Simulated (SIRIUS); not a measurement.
System: BN, space group R3m (No. 160).

Structure:
```xyz
2
Lattice="1.2511 0.7223 3.3729 -1.2511 0.7223 3.3729 0.0000 -1.4447 3.3729" Properties=species:S:1:pos:R:3 pbc="T T T"
N     0.0000    0.0000    6.7517
B     0.0000    0.0000    0.0033
```

Computed with SIRIUS 7.12.0: all-electron LAPW DFT, no spin polarisation; energies at scaled volumes of the given cell, shape and fractions fixed, counted from the fit's minimum, third-order Birch-Murnaghan fit. Level: PBEsol.

```json
{"setting": "k mesh", "value": "12×12×12"}
{"setting": "occupations", "value": "Fermi–Dirac"}
{"setting": "smearing width", "value": "0.05 eV"}
{"setting": "potentials", "value": "all electron FP LAPW"}
{"setting": "program settings", "value": "basis apw+lo standard, gk cutoff 5.6 1/bohr, pw cutoff 29 1/bohr"}
```

Predict the energy against volume. The volume takes the values 8.5960, 8.7789, 8.9618, 9.1447, 9.3276, 9.5104, 9.6933 Å³/atom.

A third-order Birch–Murnaghan fit gives V0 = 9.17 Å³/atom, B0 = 238 GPa and B′ = 3.6. The energy is 29.61 meV/atom at volume 8.5960 Å³/atom and 20.31 meV/atom at 9.6933 Å³/atom; the lowest computed point is at volume 9.1447 Å³/atom (0.05 meV/atom).

```tsv
volume (Å³/atom)	energy (meV/atom)
8.5960	29.61
8.7789	13.34
8.9618	3.68
9.1447	0.05
9.3276	1.93
9.5104	8.84
9.6933	20.31
```

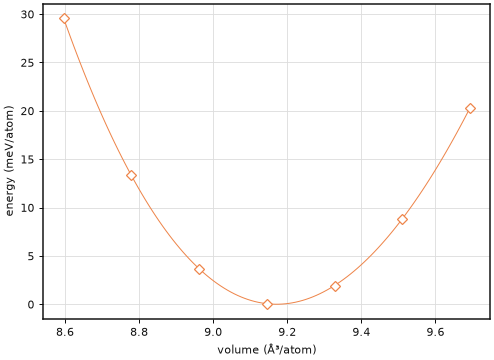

Caveats: shape and atomic fractions are frozen while scaling, which makes layered, chain and framework solids too stiff.

A run of the PBEsol equation of state behind this (2 atoms in its input) took 14 min of wall time on one thread of Intel Xeon 6975P-C (Granite Rapids). The host was shared with other jobs, which can slow a run.
